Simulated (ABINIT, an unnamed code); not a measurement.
# A GW run on Al2O3 (R-3) in ABINIT, with inputs changed

A base run on Al2O3 (R-3), then changed inputs.

Method: LDA and many-body steps on it, plane waves, in ABINIT 10.8.3.

## 1. The structure

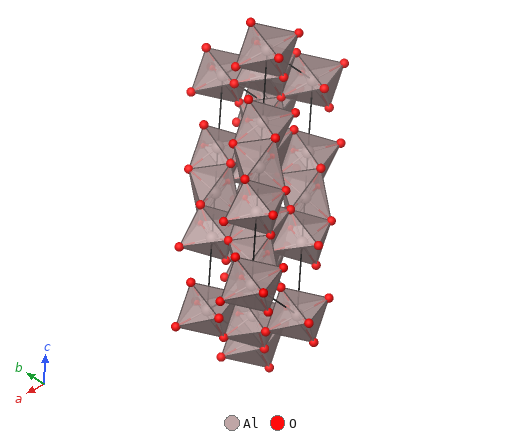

The cell as given, from a free direction (aluminium light grey, oxygen red). This picture shows the conventional cell, with its axes. Some periodic images of atoms are drawn too.

Coordinates:

```cif
data_structure
_symmetry_space_group_name_H-M 'R-3:H'
_symmetry_Int_Tables_number 148
_cell_length_a 4.7976
_cell_length_b 4.7976
_cell_length_c 13.3881
_cell_angle_alpha 90.000
_cell_angle_beta 90.000
_cell_angle_gamma 120.000
_cell_volume 266.87
loop_
_atom_site_label
_atom_site_type_symbol
_atom_site_symmetry_multiplicity
_atom_site_Wyckoff_symbol
_atom_site_fract_x
_atom_site_fract_y
_atom_site_fract_z
_atom_site_occupancy
Al1 Al 3 a 0.00000 0.00000 0.00000 1
Al2 Al 3 b 0.33333 0.66667 0.16667 1
Al3 Al 6 c 0.00000 0.00000 0.30680 1
O1 O 18 f 0.02110 0.65458 0.25854 1
```

The cell and positions are those that the Materials Project relaxed with its own functionals (PBE, PBE+U or r2SCAN), kept fixed. This is not the form that Al2O3 usually takes at ambient conditions.

## 2. Screening, 2×2×2 mesh, 82 bands, screening to 114.3 eV

This step: ABINIT 10.8.3; RPA screening on LDA, plane waves, norm-conserving pseudopotentials.

The RPA dielectric matrix is built and inverted for each q.

The input, run.abi:

```
acell 3*1.0 Angstrom
rprim 
  2.398800013908 1.384947833785 4.462708699993
  -2.398800013908 1.384947833785 4.462708699993
  0.000000000000 -2.769895667501 4.462708700014
ntypat 2
znucl 13 8
natom 10
typat 1 1 1 1 2 2 2 2 2 2
xred 
  0.000000000000 0.000000000000 0.000000000000
  0.500000000000 0.500000000000 0.500000000000
  0.693198150000 0.693198150000 0.693198150000
  0.306801850000 0.306801850000 0.306801850000
  0.396037710000 0.107972520000 0.720361470000
  0.892027480000 0.279638530000 0.603962290000
  0.279638530000 0.603962290000 0.892027480000
  0.720361470000 0.396037710000 0.107972520000
  0.107972520000 0.720361470000 0.396037710000
  0.603962290000 0.892027480000 0.279638530000
pp_dirpath "pseudos"
pseudos "Al.upf, O.upf"
ecut 36
ngkpt 2 2 2
nshiftk 1
shiftk 0 0 0
kptopt 1
chksymbreak 0
istwfk *1
occopt 1
irdwfk 1
optdriver 3
nband 82
ecuteps 4.2
inclvkb 2
awtr 1
symchi 1
indata_prefix "in"
outdata_prefix "out"
tmpdata_prefix "tmp"
```

Launch:

```sh
OMP_NUM_THREADS=1 mpirun -n 4 abinit run.abi > log
```

What it wrote:

```text
.Version 10.8.3 of ABINIT. v10.8.2 released Aug 2026.

 Symmetries : space group R-3 (#148); Bravais hR (rhombohedral)
[... echo of the input left out ...]
== DATASET  1 ==================================================================
-   mpi_nproc: 4, omp_nthreads: 1 (-1 if OMP is not activated)

--- !DatasetInfo
iteration_state: {dtset: 1, }
dimensions: {natom: 10, nkpt: 4, mband: 82, nsppol: 1, nspinor: 1, nspden: 1, mpw: 6226, }
cutoff_energies: {ecut:  36.0, pawecutdg:  -1.0, }
electrons: {nelect:   4.80000000E+01, charge:   0.00000000E+00, occopt:   1.00000000E+00, tsmear:   1.00000000E-02, }

 SCREENING: Calculation of the susceptibility and dielectric matrices

 Based on a program developped by R.W. Godby, V. Olevano, G. Onida, and L. Reining.
 Incorporated in ABINIT by V. Olevano, G.-M. Rignanese, and M. Torrent.
.Using double precision arithmetic ; gwpc =  8

[... cell and pseudopotentials left out ...]
--------------------------------------------------------------------------------

 ==== K-mesh for the wavefunctions ====
 Number of points in the irreducible wedge :     4
[... list of points left out ...]
 Together with  6 symmetry operations and time-reversal symmetry
 yields     8 points in the full Brillouin Zone.

 ==== Q-mesh for the screening function ====
 Number of points in the irreducible wedge :     4
[... list of points left out ...]
 Together with  6 symmetry operations and time-reversal symmetry
 yields     8 points in the full Brillouin Zone.

 setmesh: FFT mesh size selected  =    36x   36x   36
          total number of points  =        46656

 vcoul_init : cutoff-mode = AUXILIARY_FUNCTION
 q-points for optical limit:   1
     1)      0.000010    0.000020    0.000030

- screening: taking advantage of time-reversal symmetry
- Maximum band index for partially occupied states nbvw = 24
- Remaining bands to be divided among processors   nbcw = 58
- Number of bands treated by each node ~14

 Number of electrons calculated from density =   48.0000; Expected =   48.0000
 average of density, n =  0.079959
 r_s =    1.4400
 omega_plasma =   27.2765 [eV]

 calculating chi0 at frequencies [eV] :
  1    0.000000E+00    0.000000E+00
  2    0.000000E+00    2.727654E+01

--------------------------------------------------------------------------------
  q-point number  1        q = ( 0.000000, 0.000000, 0.000000) [r.l.u.]
--------------------------------------------------------------------------------
[... chi0 elements left out ...]
 For q-point:  0.000010 0.000020 0.000030
  dielectric constant =   3.0258
  dielectric constant without local fields =   3.2520

  Average fulfillment of the sum rule on Im[epsilon] for q-point    1 :     39.13  [%]
[... wings left out ...]
  q-point number  2        q = ( 0.500000, 0.000000, 0.000000) [r.l.u.]
--------------------------------------------------------------------------------
[... chi0 elements left out ...]
  Average fulfillment of the sum rule on Im[epsilon] for q-point    2 :     47.37  [%]

 [... 2 further q-points ...]
```

It took 19 s on 4 MPI ranks of Arm Neoverse V1, shared host; peak memory 1.1 GiB.

Numbers from this step:

```yaml
eps_infinity_with_local_fields_on_this_mesh_along_the_program_s_q_direction: 3.026
the_same_without_local_fields: 3.252
plasma_frequency: 27.28 eV
plane_waves_in_the_screening_matrix: 253
```

Local fields lower ε∞ by 7 %. On a Γ-centred mesh this coarse the value itself is usually too large, while a short band sum pulls it down.

## 3. Base

The self-energy is evaluated for the states that the input lists, and the levels follow from it, in one-shot runs by the linearised quasiparticle equation.

This step: G0W0 on LDA, plane waves, norm-conserving pseudopotentials.

Edit run.abi of step 2 so:

```diff
@@ -31,8 +31,15 @@
 irdwfk 1
-optdriver 3
+optdriver 4
 nband 82
+gwcalctyp 0
+ecutsigx 36
+symsigma 1
+nkptgw 1
+kptgw 
+  0.0000000000 0.0000000000 0.0000000000
+bdgw 
+  23 26
 ecuteps 4.2
-inclvkb 2
-awtr 1
-symchi 1
+irdscr 1
+ppmodel 1
 indata_prefix "in"
```

What it wrote:

```text
.Version 10.8.3 of ABINIT. v10.8.2 released Aug 2026.

 Symmetries : space group R-3 (#148); Bravais hR (rhombohedral)
[... echo of the input left out ...]
== DATASET  1 ==================================================================
-   mpi_nproc: 4, omp_nthreads: 1 (-1 if OMP is not activated)

--- !DatasetInfo
iteration_state: {dtset: 1, }
dimensions: {natom: 10, nkpt: 4, mband: 82, nsppol: 1, nspinor: 1, nspden: 1, mpw: 6226, }
cutoff_energies: {ecut:  36.0, pawecutdg:  -1.0, }
electrons: {nelect:   4.80000000E+01, charge:   0.00000000E+00, occopt:   1.00000000E+00, tsmear:   1.00000000E-02, }

 SIGMA: Calculation of the GW corrections

 Based on a program developped by R.W. Godby, V. Olevano, G. Onida, and L. Reining.
 Incorporated in ABINIT by V. Olevano, G.-M. Rignanese, and M. Torrent.
.Using double precision arithmetic ; gwpc =  8

[... cell and pseudopotentials left out ...]
--------------------------------------------------------------------------------

 ==== K-mesh for the wavefunctions ====
 Number of points in the irreducible wedge :     4
[... list of points left out ...]
 Together with  6 symmetry operations and time-reversal symmetry
 yields     8 points in the full Brillouin Zone.

 ==== Q-mesh for screening function ====
 Number of points in the irreducible wedge :     4
[... list of points left out ...]
 Together with  6 symmetry operations and time-reversal symmetry
 yields     8 points in the full Brillouin Zone.

 vcoul_init : cutoff-mode = AUXILIARY_FUNCTION
 q-points for optical limit:   1
     1)      0.000010    0.000020    0.000030
 setmesh: FFT mesh size selected  =    54x   54x   54
          total number of points  =       157464

 Number of electrons calculated from density =   48.0000; Expected =   48.0000
 average of density, n =  0.079959
 r_s =    1.4400
 omega_plasma =   27.2765 [eV]

 === KS Band Gaps ===
  >>>> For spin  1
   Minimum direct gap =   6.0449 [eV], located at k-point      :   0.0000  0.0000  0.0000
   Fundamental gap    =   6.0449 [eV], Top of valence bands at :   0.0000  0.0000  0.0000
                                       Bottom of conduction at :   0.0000  0.0000  0.0000
 SIGMA fundamental parameters:
 PLASMON POLE MODEL  1
 number of plane-waves for SigmaX                 6209
 number of plane-waves for SigmaC and W            253
 number of plane-waves for wavefunctions          6209
 number of bands                                    82
 number of independent spin polarizations            1
 number of spinorial components                      1
 number of k-points in IBZ                           4
 number of q-points in IBZ                           4
 number of symmetry operations                       6
 number of k-points in BZ                            8
 number of q-points in BZ                            8
 number of frequencies for dSigma/dE                 9
 frequency step for dSigma/dE [eV]                0.25
 number of omega for Sigma on real axis              0
 max omega for Sigma on real axis  [eV]           0.00
 zcut for avoiding poles [eV]                     0.10

 EPSILON^-1 parameters (SCR file):
 dimension of the eps^-1 matrix on file            253
 dimension of the eps^-1 matrix used               253
 number of plane-waves for wavefunctions          6209
 number of bands                                    82
 number of q-points in IBZ                           4
 number of frequencies                               2
 number of real frequencies                          1
 number of imag frequencies                          1

 matrix elements of self-energy operator (all in [eV])

 Perturbative Calculation

--- !SelfEnergy_ee
iteration_state: {dtset: 1, }
kpoint     : [   0.000,    0.000,    0.000, ]
spin       : 1
KS_gap     :    6.045
QP_gap     :    8.493
Delta_QP_KS:    2.448
data: !SigmaeeData |
     Band     E0 <VxcDFT>   SigX SigC(E0)      Z dSigC/dE  Sig(E)    E-E0       E
       23   4.754 -20.034 -25.114   4.451   0.821  -0.218 -20.550  -0.517   4.238
       24   4.754 -20.034 -25.114   4.451   0.821  -0.218 -20.550  -0.517   4.238
       25  10.799 -13.603  -8.392  -2.965   0.860  -0.163 -11.672   1.932  12.731
       26  13.646 -11.983  -6.257  -3.241   0.864  -0.157  -9.835   2.148  15.794

== END DATASET(S) ==============================================================
================================================================================

 -outvars: echo values of variables after computation  --------
           etotal      0.0000000000E+00
            nband          82
             nkpt           4
          spgroup         148
 [... the other variables as echoed above ...]

 Calculation completed.
```

It took 3.6 s on 4 MPI ranks; peak memory 0.66 GiB; 14 s of CPU time.

Numbers from this step:

| Property | Result |
| --- | --- |
| G0W0 gap on the points computed | 8.493 eV |
| starting gap on the mesh | 6.045 eV |
| k of the valence top | 0, 0, 0 |
| k of the conduction bottom | 0, 0, 0 |
| Z at the valence top | 0.821 |
| Z at the conduction bottom | 0.86 |
| least direct G0W0 gap on the computed points | 8.493 eV |

The gap on the mesh goes from 6.04 eV to 8.49 eV, a correction of +2.45 eV.

## 4. Fewer bands in the self-energy

Edit run.abi of step 3 so:

```diff
@@ -32,3 +32,3 @@
 optdriver 4
-nband 82
+nband 30
 gwcalctyp 0
```

What it wrote:

```text
.Version 10.8.3 of ABINIT. v10.8.2 released Aug 2026.

 Symmetries : space group R-3 (#148); Bravais hR (rhombohedral)
[... echo of the input left out ...]
== DATASET  1 ==================================================================
-   mpi_nproc: 4, omp_nthreads: 1 (-1 if OMP is not activated)

--- !DatasetInfo
iteration_state: {dtset: 1, }
dimensions: {natom: 10, nkpt: 4, mband: 30, nsppol: 1, nspinor: 1, nspden: 1, mpw: 6226, }
cutoff_energies: {ecut:  36.0, pawecutdg:  -1.0, }
electrons: {nelect:   4.80000000E+01, charge:   0.00000000E+00, occopt:   1.00000000E+00, tsmear:   1.00000000E-02, }

 SIGMA: Calculation of the GW corrections

 Based on a program developped by R.W. Godby, V. Olevano, G. Onida, and L. Reining.
 Incorporated in ABINIT by V. Olevano, G.-M. Rignanese, and M. Torrent.
.Using double precision arithmetic ; gwpc =  8

[... cell and pseudopotentials left out ...]
--------------------------------------------------------------------------------

 ==== K-mesh for the wavefunctions ====
 Number of points in the irreducible wedge :     4
[... list of points left out ...]
 Together with  6 symmetry operations and time-reversal symmetry
 yields     8 points in the full Brillouin Zone.

 ==== Q-mesh for screening function ====
 Number of points in the irreducible wedge :     4
[... list of points left out ...]
 Together with  6 symmetry operations and time-reversal symmetry
 yields     8 points in the full Brillouin Zone.

 vcoul_init : cutoff-mode = AUXILIARY_FUNCTION
 q-points for optical limit:   1
     1)      0.000010    0.000020    0.000030
 setmesh: FFT mesh size selected  =    54x   54x   54
          total number of points  =       157464

 Number of electrons calculated from density =   48.0000; Expected =   48.0000
[...]
number of k-points in IBZ                           4
 number of q-points in IBZ                           4
 number of symmetry operations                       6
 number of k-points in BZ                            8
 number of q-points in BZ                            8
 number of frequencies for dSigma/dE                 9
 frequency step for dSigma/dE [eV]                0.25
 number of omega for Sigma on real axis              0
 max omega for Sigma on real axis  [eV]           0.00
 zcut for avoiding poles [eV]                     0.10

 EPSILON^-1 parameters (SCR file):
 dimension of the eps^-1 matrix on file            253
 dimension of the eps^-1 matrix used               253
 number of plane-waves for wavefunctions          6209
 number of bands                                    82
 number of q-points in IBZ                           4
 number of frequencies                               2
 number of real frequencies                          1
 number of imag frequencies                          1

 matrix elements of self-energy operator (all in [eV])

 Perturbative Calculation

--- !SelfEnergy_ee
iteration_state: {dtset: 1, }
kpoint     : [   0.000,    0.000,    0.000, ]
spin       : 1
KS_gap     :    6.045
QP_gap     :    8.856
Delta_QP_KS:    2.811
data: !SigmaeeData |
     Band     E0 <VxcDFT>   SigX SigC(E0)      Z dSigC/dE  Sig(E)    E-E0       E
       23   4.754 -20.034 -25.114   5.460   0.835  -0.197 -19.717   0.317   5.071
       24   4.754 -20.034 -25.114   5.460   0.835  -0.197 -19.717   0.317   5.071
       25  10.799 -13.603  -8.392  -1.679   0.885  -0.129 -10.475   3.128  13.927
       26  13.646 -11.983  -6.257  -1.384   0.906  -0.104  -8.050   3.933  17.579

== END DATASET(S) ==============================================================
================================================================================

 -outvars: echo values of variables after computation  --------
           etotal      0.0000000000E+00
            nband          30
             nkpt           4
          spgroup         148
 [... the other variables as echoed above ...]

 Calculation completed.
```

The job ended after 2.9 s (4 MPI ranks; peak memory 0.19 GiB; 11 s of CPU time).

This step gave:

- G0W0 gap on the points computed: 8.856 eV
- starting gap on the mesh: 6.045 eV
- k of the valence top: 0, 0, 0
- k of the conduction bottom: 0, 0, 0
- Z at the valence top: 0.835
- Z at the conduction bottom: 0.885
- least direct G0W0 gap on the computed points: 8.856 eV

## 5. Screening cutoff above the file's

Edit run.abi of step 4 so:

```diff
@@ -32,3 +32,3 @@
 optdriver 4
-nband 30
+nband 82
 gwcalctyp 0
@@ -41,3 +41,3 @@
   23 26
-ecuteps 4.2
+ecuteps 16.8
 irdscr 1
```

What it wrote:

```text
.Version 10.8.3 of ABINIT. v10.8.2 released Aug 2026.

 Symmetries : space group R-3 (#148); Bravais hR (rhombohedral)
[... echo of the input left out ...]
== DATASET  1 ==================================================================
-   mpi_nproc: 4, omp_nthreads: 1 (-1 if OMP is not activated)

--- !DatasetInfo
iteration_state: {dtset: 1, }
dimensions: {natom: 10, nkpt: 4, mband: 82, nsppol: 1, nspinor: 1, nspden: 1, mpw: 6226, }
cutoff_energies: {ecut:  36.0, pawecutdg:  -1.0, }
electrons: {nelect:   4.80000000E+01, charge:   0.00000000E+00, occopt:   1.00000000E+00, tsmear:   1.00000000E-02, }

 SIGMA: Calculation of the GW corrections

 Based on a program developped by R.W. Godby, V. Olevano, G. Onida, and L. Reining.
 Incorporated in ABINIT by V. Olevano, G.-M. Rignanese, and M. Torrent.
.Using double precision arithmetic ; gwpc =  8

[... cell and pseudopotentials left out ...]
--------------------------------------------------------------------------------

 ==== K-mesh for the wavefunctions ====
 Number of points in the irreducible wedge :     4
[... list of points left out ...]
 Together with  6 symmetry operations and time-reversal symmetry
 yields     8 points in the full Brillouin Zone.

 ==== Q-mesh for screening function ====
 Number of points in the irreducible wedge :     4
[... list of points left out ...]
 Together with  6 symmetry operations and time-reversal symmetry
 yields     8 points in the full Brillouin Zone.

 vcoul_init : cutoff-mode = AUXILIARY_FUNCTION
 q-points for optical limit:   1
     1)      0.000010    0.000020    0.000030
 setmesh: FFT mesh size selected  =    54x   54x   54
          total number of points  =       157464

 Number of electrons calculated from density =   48.0000; Expected =   48.0000
[...]
number of k-points in IBZ                           4
 number of q-points in IBZ                           4
 number of symmetry operations                       6
 number of k-points in BZ                            8
 number of q-points in BZ                            8
 number of frequencies for dSigma/dE                 9
 frequency step for dSigma/dE [eV]                0.25
 number of omega for Sigma on real axis              0
 max omega for Sigma on real axis  [eV]           0.00
 zcut for avoiding poles [eV]                     0.10

 EPSILON^-1 parameters (SCR file):
 dimension of the eps^-1 matrix on file            253
 dimension of the eps^-1 matrix used               253
 number of plane-waves for wavefunctions          6209
 number of bands                                    82
 number of q-points in IBZ                           4
 number of frequencies                               2
 number of real frequencies                          1
 number of imag frequencies                          1

 matrix elements of self-energy operator (all in [eV])

 Perturbative Calculation

--- !SelfEnergy_ee
iteration_state: {dtset: 1, }
kpoint     : [   0.000,    0.000,    0.000, ]
spin       : 1
KS_gap     :    6.045
QP_gap     :    8.493
Delta_QP_KS:    2.448
data: !SigmaeeData |
     Band     E0 <VxcDFT>   SigX SigC(E0)      Z dSigC/dE  Sig(E)    E-E0       E
       23   4.754 -20.034 -25.114   4.451   0.821  -0.218 -20.550  -0.517   4.238
       24   4.754 -20.034 -25.114   4.451   0.821  -0.218 -20.550  -0.517   4.238
       25  10.799 -13.603  -8.392  -2.965   0.860  -0.163 -11.672   1.932  12.731
       26  13.646 -11.983  -6.257  -3.241   0.864  -0.157  -9.835   2.148  15.794

== END DATASET(S) ==============================================================
================================================================================

 -outvars: echo values of variables after computation  --------
           etotal      0.0000000000E+00
            nband          82
             nkpt           4
          spgroup         148
 [... the other variables as echoed above ...]

 Calculation completed.
```

Run time: 3.6 s. Hardware: 4 MPI ranks; peak memory 0.66 GiB.

The run ended normally, though the input holds a fault or crude settings.

The fault put into this input: screening cutoff above the file's. It printed a gap of 8.49 eV, the value of the sound run: the program fell back on what its files hold, so an unchanged gap is no proof of convergence.

## 6. Side by side

Times are wall times on 4 MPI ranks of Arm Neoverse V1, shared host, good to a factor of about two. A run's time includes the screening step that it read.

```csv
run,mesh,bands,screening cutoff (eV),DFT gap (eV),gap on the mesh (eV),direct (eV),ε∞ used,time
base,2×2×2,82,114.3,6.045,8.493,8.493,3.03,22 s
fewer bands in the self-energy,2×2×2,30,114.3,6.045,8.856,8.856,3.03,22 s
```

## 7. Results

| Property | Result |
| --- | --- |
| base | 8.493 eV |
| fewer bands in the self-energy | 8.856 eV |
| known limits | not at the basis limit; coarse k mesh |

What this shows: Fewer bands in the self-energy: +0.363 eV against base (keys changed: nband). Bands and cutoff are finite, so the gap is not at the basis limit. The miss can reach some tenths of an eV and take either sign; the mesh is an error of its own. In the G0W0 runs levels were corrected at 1 k point alone, so a gap called «on the mesh» is the least over those, and an edge elsewhere would be missed. The 2×2×2 mesh is coarse for this cell, which bears on the long-range parts of exchange and screening.

[Paths, hosts, dates, memory and timing lines, banners, echoed tables and standing remarks are left out of the program output.]

[Logs are printed without paths, hosts, clocks, repeated set-up lines and the standing remarks that a program may print on its own settings, such as how far it seeks lower states.]

[Runs of the session that timed out or met a known fault of the program may be left out.]

[Hosts, paths, dates, database ids (printed as entryN), source tags and the programs' standing remarks are cut or masked in the printed files.]

[G0W0 gaps are taken among the corrected bands and points alone; a level outside them can change the order at an edge.]

[Where the unnamed code stands beside ABINIT at settings called matched, ABINIT's density can come from a denser mesh and the files from another edition; pairs whose starting gaps differed by over 0.03 eV were left out, so agreement reads better than it is.]
